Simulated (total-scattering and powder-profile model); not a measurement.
# Preferred orientation in the powder pattern of Cu₃AsS₃

Cu₃AsS₃ in the cubic space group I4̄3m, with a = 9.965 Å (computed by DFT). The lines were simulated for X-rays of 0.7293 Å, once for crystallites that point in all directions alike and once for a sample with a preferred orientation. Lines that stand closer than their width are drawn as one, and each pattern is scaled to its own strongest.

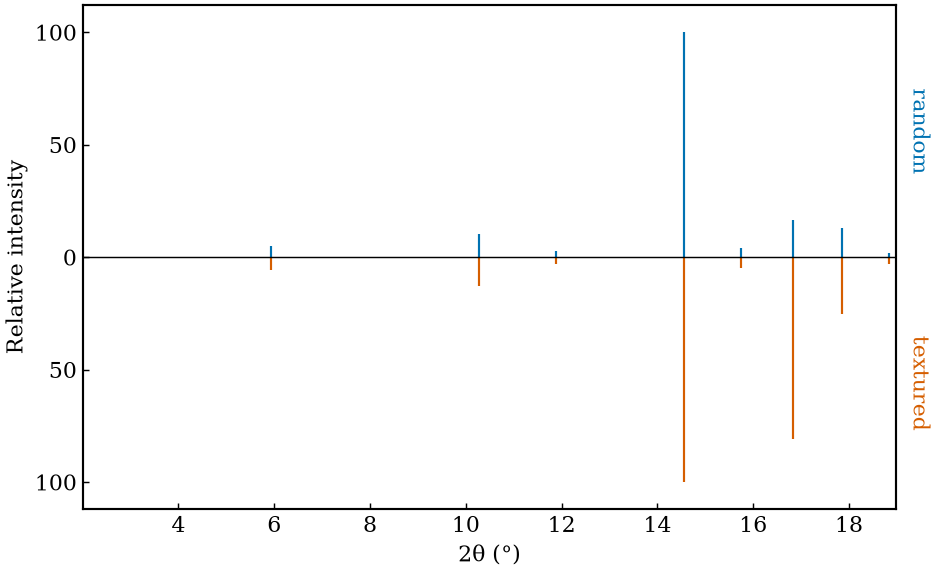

The clearest sign is the peak at 16.8°, (400): 16 % of the strongest in the random powder, 81 % in the textured one. The texture follows the March–Dollase function with parameter 0.5, under 1: crystallites lie mostly with (001) planes parallel to the sample's surface, as plates do, and reflections of planes near to them gain. Whether Cu₃AsS₃ takes this structure at room conditions isn't tested here.
